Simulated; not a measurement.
Single-point calculation of CoPdO$_{2}$ (part 1 of 2)

CoPdO$_{2}$ (R-3m, 4 atoms in the cell), computed with DFT LDA, spin-orbit coupling, plane waves, PAW.

The structure derives from an entry of the Crystallography Open Database. It belongs to a series of runs on one base structure; here: volume × 0.96, atoms carried along. Figures and captions count atoms from 1; the log counts them from 0 in places.

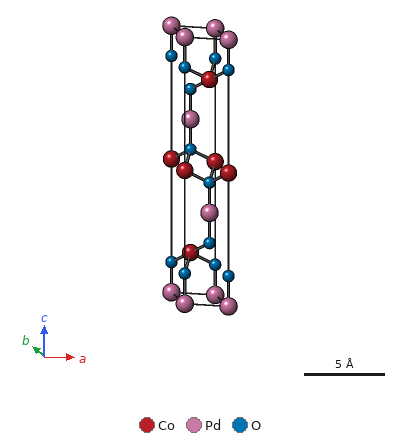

The structure (ball-and-stick view of the cell 3 times as large as that of the calculation, set on its symmetry axes, seen slightly off an axis). Near neighbours in the crystal (not all of them lie inside the picture): Co has 6 O at 1.88 Å; Pd has 2 O at 1.98 Å; O has 3 Co at 1.88 Å and 1 Pd at 1.98 Å.

### Summary

```json
{"quantity": "outcome", "value": "converged"}
{"quantity": "space group (tolerance 0.01 Å)", "value": "R-3m (166)"}
{"quantity": "electrons treated", "value": "47"}
{"quantity": "free energy", "value": "−13018.7828 eV"}
{"quantity": "Fermi energy", "value": "14.872 eV"}
{"quantity": "gap on the k-point mesh", "value": "none (metallic)"}
{"quantity": "net moment of the cell", "value": "0.00 μB"}
{"quantity": "integrated absolute moment", "value": "0.00 μB"}
{"quantity": "pressure", "value": "−4.99 GPa"}
{"quantity": "largest force (length of the vector)", "value": "0.153 eV/Å"}
{"quantity": "hardware", "value": "4 threads of Intel Xeon @ 2.50GHz (Skylake/Cascade Lake), 12 GiB of memory available, shared host"}
{"quantity": "wall time", "value": "20 s (CPU time 72 s)"}
{"quantity": "peak memory", "value": "0.79 GiB"}
```

### Input
```yaml
crystal:
  lattice:
    - [1.411696984, 0.8150436337, 5.8095038598]
    - [-1.411696984, 0.8150436337, 5.8095038598]
    - [0.0, -1.6300872675, 5.8095038598]
  atoms:
    - { symbol: Co, position: [0.5, 0.5, 0.5] }
    - { symbol: Pd, position: [0.0, 0.0, 0.0] }
    - { symbol: O, position: [0.1134107579, 0.1134107579, 0.1134107579] }
    - { symbol: O, position: [0.8865892421, 0.8865892421, 0.8865892421] }
basis:
  ecutwfc: 420
  ecutrho_ratio: 4
kpoints:
  mp_grid: { grid: [8, 8, 8] }
hamiltonian:
  xc: lda
scf:
  occupations: { method: gaussian, width: 0.05 }
output:
  forces: true
  stress: true
  eigenvalues: true
  populations: true
  topological_invariants: true
magnetization:
  noncollinear: true
  spin_orbit: true
```

Launch command:
```bash
dft run input.yaml --threads 4 --pin off --max-ram 9216MiB --backend cpu --events-out ev --progress --plain --runs-dir out
```

### Log
```
basis.fft_grid_basis auto: the FFT boxes are laid along the combinations [[1, 0, -1], [0, 1, -1], [0, 0, 1]] of the cell's own vectors, 2.823, 2.823 and 6.034 Å long. The dense box has 20×20×45 points. Along the cell's own vectors, as sized, it would have 45×45×45, 5.06 times as many. Of the 12 symmetry operations that the crystal satisfies within crystal.symmetry.tolerance (time reversal apart; of a slab, those that keep its plane) the dense box along the cell's own vectors carries 12, and the one as laid loses 8 of those. basis.fft_grid_basis: typed keeps the cell's own vectors: state it where this run's energies or levels are differenced outside the engine with another run's, or held beside a run that keeps those vectors.
band count auto-derived: 72 (N_el = 47.0; filled up to band 47; 58 without output.topological_invariants, output.pair_interaction, output.eigenstates.de_dk, output.active_space.bands or, under a hybrid functional, output.transmission)
Engine: dft, x86_64-unknown-linux-gnu
Pseudopotentials: kind: paw_fr
Pseudopotential: Co, paw_fr, valence charge 17, recommended cutoff 420 eV (normal), Co.paw#standard-fr
Pseudopotential: Pd, paw_fr, valence charge 18, recommended cutoff 420 eV (normal), Pd.paw#standard-fr
Pseudopotential: O, paw_fr, valence charge 6, recommended cutoff 420 eV (normal), O.paw#standard-fr
Functional definition: SPW92
  exchange = slater_x
  correlation = pw_c
non-collinear run that drives no moment, with spin-orbit: no starting moment large enough to seed its density (crystal.atoms[].spin), no starting occupations that ask for one, no magnetisation constraint and no magnetic field, so the semilocal B_xc is pinned to zero
Crystal: 4 atoms, lattice volume = 40.106 Å³
Basis set: ecut = 420 eV, 793 PW (Γ), FFT grids on a1−a3, a2−a3, a3
Bands: 72, of which v1, the nominal top of the filled ones, is band 47 counted from 1 (46 counted from 0)
Symmetry: 12 space group operations + 12 with time reversal
Magnetic group: BNS 166.98 (UNI 1328), of the structure as read, at distance tolerance 3.4e-5 Å
k-points: 65 of 512
Projection manifold: j_resolved (fully-relativistic pseudo-atomic orbitals)
Non-local potential: Co, projectors of the file, l = 0: 3, l = 1: 4, l = 2: 6, l = 3: 2
Non-local potential: Pd, projectors of the file, l = 0: 2, l = 1: 4, l = 2: 4, l = 3: 2
Non-local potential: O, projectors of the file, l = 0: 2, l = 1: 4, l = 2: 2
PAW form: soft (Blöchl's): semilocal exchange-correlation on the pseudo side does not see the compensation charge
PAW frozen core: Co, regenerated for the run's functional, and the local potential with it (the file was generated under x = pbe(κ = 0.804, μ = 0.2195149727645171), c = pbe(β = 0.06672455060314922))
PAW frozen core: Pd, regenerated for the run's functional, and the local potential with it (the file was generated under x = pbe(κ = 0.804, μ = 0.2195149727645171), c = pbe(β = 0.06672455060314922))
PAW frozen core: O, regenerated for the run's functional, and the local potential with it (the file was generated under x = pbe(κ = 0.804, μ = 0.2195149727645171), c = pbe(β = 0.06672455060314922))
PAW one-centre angular grid: Co, 590 points (default); XC on 64 Gauss nodes
PAW one-centre angular grid: Pd, 590 points (default); XC on 64 Gauss nodes
PAW one-centre angular grid: O, 110 points (default); XC on 64 Gauss nodes
Initial density: superposition of atomic densities (chi_scale 0.1, normalization cell, long waves kept (reshape's long-wave potential 0.31 eV rms))
Initial wavefunctions: pseudopotential atomic-orbital guess
Functional: x = slater, c = lda
SCF iter   1: F=—  HF=-13027.534126 eV  |F-HF|=—  |Δ(HF+E_count)|=         —  Δρ=5.65e-1  dr2=1.94e2  dr2_m=0.00e0 (ungated)  ethr=3.10e-3  |M|=0.00e0 ∫|m|=0.00e0 μB  |m|>n=0.0e0 m-floor=0.0e0 τ_xc=0.0e0  β_m=0.30  ⟨swp⟩=6.5  Hψ=11312  notcnv=0  defer=578
preconditioner: auto → Kerker (q_TF=auto, 2.801 Å⁻¹)  [metal: Δε(μ)=0.007 eV  Ē_g=17.483 eV  σ=0.050 eV  W_gap=0.08  n_scr=16 (ndim 8)  ℏωp=32.6 eV  f_vac=0.000  D(μ)=3.44/eV (n_scr^D=42)]
spin=Noncollinear: Kerker preconditioning applied to the charge; magnetization (m_x, m_y, m_z) channels mix plain (no charge-response kernel on spin).
SCF iter   2: F=—  HF=-13023.759809 eV  |F-HF|=—  |Δ(HF+E_count)|=    3.77e0  Δρ=4.04e-1  dr2=4.77e1  dr2_m=0.00e0 (ungated)  ethr=3.10e-3  |M|=0.00e0 ∫|m|=0.00e0 μB  |m|>n=0.0e0 m-floor=0.0e0 τ_xc=0.0e0  β_m=0.24  ⟨swp⟩=4.0  Hψ=5110  notcnv=0  defer=1130
SCF iter   3: F=—  HF=-13019.426001 eV  |F-HF|=—  |Δ(HF+E_count)|=    4.33e0  Δρ=1.26e-1  dr2=2.58e0  dr2_m=0.00e0 (ungated)  ethr=3.10e-3  |M|=0.00e0 ∫|m|=0.00e0 μB  |m|>n=0.0e0 m-floor=0.0e0 τ_xc=0.0e0  β_m=0.62  ⟨swp⟩=3.0  Hψ=4629  notcnv=0  defer=1156
SCF iter   4: F=—  HF=-13018.879442 eV  |F-HF|=—  |Δ(HF+E_count)|=   5.47e-1  Δρ=7.01e-2  dr2=9.48e-1  dr2_m=0.00e0 (ungated)  ethr=3.10e-3  |M|=0.00e0 ∫|m|=0.00e0 μB  |m|>n=0.0e0 m-floor=0.0e0 τ_xc=0.0e0  β_m=0.60  ⟨swp⟩=2.1  Hψ=3935  notcnv=0  defer=1154
SCF iter   5: F=—  HF=-13018.868092 eV  |F-HF|=—  |Δ(HF+E_count)|=   1.14e-2  Δρ=3.58e-2  dr2=4.49e-1  dr2_m=0.00e0 (ungated)  ethr=2.02e-3  |M|=0.00e0 ∫|m|=0.00e0 μB  |m|>n=0.0e0 m-floor=0.0e0 τ_xc=0.0e0  β_m=0.71  ⟨swp⟩=2.0  Hψ=3223  notcnv=0  defer=1156
SCF iter   6: F=—  HF=-13018.792591 eV  |F-HF|=—  |Δ(HF+E_count)|=   7.55e-2  Δρ=1.36e-2  dr2=5.47e-2  dr2_m=0.00e0 (ungated)  ethr=9.56e-4  |M|=0.00e0 ∫|m|=0.00e0 μB  |m|>n=0.0e0 m-floor=0.0e0 τ_xc=0.0e0  β_m=0.85  ⟨swp⟩=2.4  Hψ=2417  notcnv=0  defer=1156
SCF iter   7: F=—  HF=-13018.785365 eV  |F-HF|=—  |Δ(HF+E_count)|=   7.23e-3  Δρ=6.73e-3  dr2=2.36e-2  dr2_m=0.00e0 (ungated)  ethr=1.16e-4  |M|=0.00e0 ∫|m|=0.00e0 μB  |m|>n=0.0e0 m-floor=0.0e0 τ_xc=0.0e0  β_m=0.82  ⟨swp⟩=2.0  Hψ=2953  notcnv=0  defer=1156
SCF iter   8: F=—  HF=-13018.783783 eV  |F-HF|=—  |Δ(HF+E_count)|=   1.58e-3  Δρ=3.79e-3  dr2=9.00e-3  dr2_m=0.00e0 (ungated)  ethr=5.03e-5  |M|=0.00e0 ∫|m|=0.00e0 μB  |m|>n=0.0e0 m-floor=0.0e0 τ_xc=0.0e0  β_m=0.82  ⟨swp⟩=1.0  Hψ=1762  notcnv=0  defer=1156
SCF iter   9: F=—  HF=-13018.783238 eV  |F-HF|=—  |Δ(HF+E_count)|=   5.45e-4  Δρ=2.17e-3  dr2=3.67e-3  dr2_m=0.00e0 (ungated)  ethr=1.91e-5  |M|=0.00e0 ∫|m|=0.00e0 μB  |m|>n=0.0e0 m-floor=0.0e0 τ_xc=0.0e0  β_m=0.73  ⟨swp⟩=1.0  Hψ=1762  notcnv=0  defer=1156
SCF iter  10: F=—  HF=-13018.782818 eV  |F-HF|=—  |Δ(HF+E_count)|=   4.21e-4  Δρ=4.04e-4  dr2=7.34e-5  dr2_m=0.00e0 (ungated)  ethr=7.81e-6  |M|=0.00e0 ∫|m|=0.00e0 μB  |m|>n=0.0e0 m-floor=0.0e0 τ_xc=0.0e0  β_m=0.86  ⟨swp⟩=1.0  Hψ=1762  notcnv=0  defer=1156
SCF iter  11: F=—  HF=-13018.782804 eV  |F-HF|=—  |Δ(HF+E_count)|=   1.32e-5  Δρ=1.73e-4  dr2=1.40e-5  dr2_m=0.00e0 (ungated)  ethr=1.56e-7  |M|=0.00e0 ∫|m|=0.00e0 μB  |m|>n=0.0e0 m-floor=0.0e0 τ_xc=0.0e0  β_m=0.86  ⟨swp⟩=2.2  Hψ=2535  notcnv=0  defer=1156
SCF iter  12: F=—  HF=-13018.782805 eV  |F-HF|=—  |Δ(HF+E_count)|=   2.57e-7  Δρ=3.89e-4  dr2=5.24e-5  dr2_m=0.00e0 (ungated)  ethr=2.97e-8  |M|=0.00e0 ∫|m|=0.00e0 μB  |m|>n=0.0e0 m-floor=0.0e0 τ_xc=0.0e0  β_m=0.66  ⟨swp⟩=2.0  Hψ=3294  notcnv=0  defer=1156  recentre
SCF iter  13: F=—  HF=-13018.782801 eV  |F-HF|=—  |Δ(HF+E_count)|=   4.17e-6  Δρ=3.18e-5  dr2=3.33e-7  dr2_m=0.00e0 (ungated)  ethr=2.97e-8  |M|=0.00e0 ∫|m|=0.00e0 μB  |m|>n=0.0e0 m-floor=0.0e0 τ_xc=0.0e0  β_m=0.83  ⟨swp⟩=2.0  Hψ=2010  notcnv=0  defer=1156
SCF iter  14: F=-13018.782800 eV  HF=-13018.782801 eV  |F-HF|=5.70e-8  |Δ(HF+E_count)|=   7.82e-9  Δρ=1.44e-5  dr2=7.27e-8  dr2_m=0.00e0 (ungated)  ethr=2.13e-10  |M|=0.00e0 ∫|m|=0.00e0 μB  |m|>n=0.0e0 m-floor=0.0e0 τ_xc=0.0e0  ⟨swp⟩=10.6  Hψ=12724  notcnv=0
Converged-ψ floor refinement (derivative, response, wavefunction or occupation consumer): ⟨swp⟩=5.6  Hψ=17037  notcnv=0
SCF 1 converged in 14 iterations: F = -13018.782800 eV  dr2 = 7.27e-8
  greatest PAW one-centre occupation: 1.001 electrons in one spin orbital (limit 2), on the Co atom at site 0 (counted from 0), in its partial waves of l = 1
```

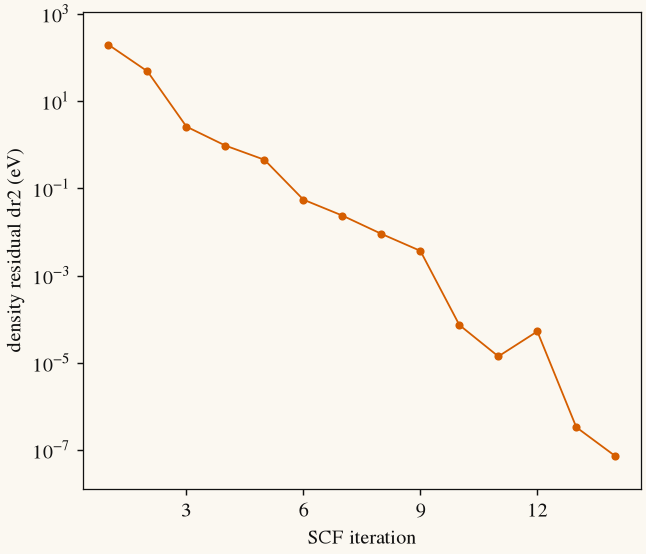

Convergence of the self-consistent field: density residual dr2 against the SCF iteration. The residual comes down, with one marked jump up, by a factor of about 4, at step 12.

```
SCF converged after 14 iterations
Magnetization: |M| = 0.0000 μB,  M = (+0.0000, +0.0000, +0.0000) μB
Absolute magnetization: 0.0000 μB (∫|m|)
  site 0: m = (+0.0000, +0.0000, +0.0000) μB, |m| = 0.0000 μB  (R = 0.77 Å)
  site 1: m = (+0.0000, +0.0000, +0.0000) μB, |m| = 0.0000 μB  (R = 0.82 Å)
  site 2: m = (+0.0000, +0.0000, +0.0000) μB, |m| = 0.0000 μB  (R = 0.77 Å)
  site 3: m = (+0.0000, +0.0000, +0.0000) μB, |m| = 0.0000 μB  (R = 0.77 Å)
Free energy (F): -13018.782800 eV
Harris-Foulkes:  -13018.782801 eV  (|F-HF|=5.70e-8)
Internal energy: -13018.776885 eV  (E = F + TS)
E sigma→0 (E₀):  -13018.779843 eV
Entropy (-TS):   -0.005916 eV (-1.479 meV/atom)
Fermi energy:    14.871694 eV
--- Per-component energies (eV) ---
  E_band       = -482.898281
  E_kinetic    = 1313.318645
  E_local      = -5956.999701  (includes V_loc(G=0)·N_el)
  E_nonlocal   = 781.474898
  E_hartree    = 2433.672510
  E_xc         = -468.937419
  E_vxc        = -600.653463  (∫ρ·V_xc dr)
  E_paw        = -5367.631599  (= ΣΔE_a)
  E_vpaw       = -887.398059  (= ΣTr[D̂ρ^β])
  E_aug_tail   = 0.005031  (compensation charges beyond the density's cutoff)
  E_ewald      = -5754.977777
  E_core_change = 1.298527  (= ΣΔE_core)
  E_smearing   = -0.005916  (= −TS)
  E_closure    = 0.000000  (closes the sum)
  Σ components = -13018.782800   (vs F -13018.782800, Δ=0.00e0)
```
